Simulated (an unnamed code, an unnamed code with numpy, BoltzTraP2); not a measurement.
# HfSeS: Seebeck coefficient, 300 K against p-type doping, fitted and tested on a withheld row

System: HfSeS, 1 Hf, 1 Se and 1 S in the cell, space group P3m1. Cell as run: a = 3.625, b = 3.625, c = 5.874 Å, angles 90.0, 90.0, 120.0°, 3 atoms. From the study “HfSeS: band edges, effective masses and transport”.

Method: DFT PBEsol+D4, scalar-relativistic, plane waves, PAW (unnamed code). Settings shared by all rows: cutoff 420 eV. Semilocal functionals usually give gaps that are too small, and light masses that are too light along with them. Spin–orbit coupling is left out, which can shift and split bands of the heavier elements.

Boltzmann transport in rigid bands with a constant relaxation time, without phonon drag. Mean of the diagonal.

The table, with one value held back:

| p-type doping (cm⁻³) | Seebeck coefficient, 300 K (μV/K) |
| --- | --- |
| 1.000e17 | ? |
| 1.000e18 | 476.8 |
| 3.000e18 | 384.8 |
| 1.000e19 | 285.4 |
| 3.000e19 | 202.4 |
| 1.000e20 | 133.7 |
| 3.000e20 | 90.8 |
| 1.000e21 | 44.3 |

Q: Choose a law, fit it, and give the withheld Seebeck coefficient, 300 K (p-type doping = 1.000e17 cm⁻³).

**Law.** For a non-degenerate semiconductor the Seebeck coefficient moves by (k/e) ln 10 = 198 μV/K for each decade of carriers, a straight line in log10 n. Only rows with |S| over 200 μV/K (a picked bound, near the onset of degeneracy) and past any maximum of |S| are used. In symbols, S = c0 + c1 log10 n, with Seebeck coefficient, 300 K in μV/K.

**Fit.** Least squares on 4 rows: the means are 18.7385 for log10 n and 337.35 for the value; the sums about the means are Sxx = 1.22753 and Sxy = -228.638. So c1 = Sxy/Sxx = -186.258 and c0 = 337.35 − c1 × 18.7385 = 3827.55.

| p-type doping (cm⁻³) | log10 n | computed | fit | computed − fit |
| --- | --- | --- | --- | --- |
| 1.000e18 | 18 | 476.8 | 474.91 | 1.89 |
| 3.000e18 | 18.477 | 384.8 | 386.06 | -1.26 |
| 1.000e19 | 19 | 285.4 | 288.65 | -3.25 |
| 3.000e19 | 19.477 | 202.4 | 199.80 | 2.60 |

The slope is -186 μV/K a decade, 94 % of the non-degenerate 198.

**Prediction.** At p-type doping = 1.000e17 cm⁻³, log10 n = 17, so the law predicts 661.16 μV/K. The computed value is 552.0 μV/K, 109.16 below the prediction (16.5 % of it). The row lies beyond the fitted rows, so this is an extrapolation. The miss is 46 times the rms residual of the fit, 2.37.

So the prediction fails: the law follows the fitted rows but not this one.

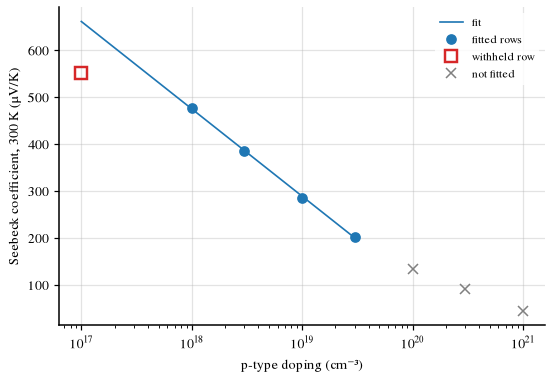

The rows, the fitted law and the withheld row.

Measured cost of this study's runs, whether or not they are used above (unnamed code, PBEsol+D4, HfSeS, 3 atoms, cutoff 420 eV), all on 2 threads of Intel Xeon Platinum 8488C (Sapphire Rapids), shared host:

| run | k-mesh | dense mesh | runs | wall time |
| --- | --- | --- | --- | --- |
| SCF | 6×6×4 | – | 1 | 1.9 s |
| cell relaxation | 9×9×6 | – | 1 | 33 s |
| SCF | 9×9×6 | – | 1 | 4.9 s |
| cell relaxation | 12×12×6 | – | 2 | 13 to 25 s each |
| SCF, dense-mesh levels and bands, from a saved state | 12×12×6 | 18×18×10 | 1 | 20 s |
| SCF and states at listed k-points, from a saved state | 12×12×6 | – | 1 | 9.7 s |

[Hosts, paths, dates, database ids (printed as entryN), source tags and the programs' standing remarks are cut or masked in the printed files.]
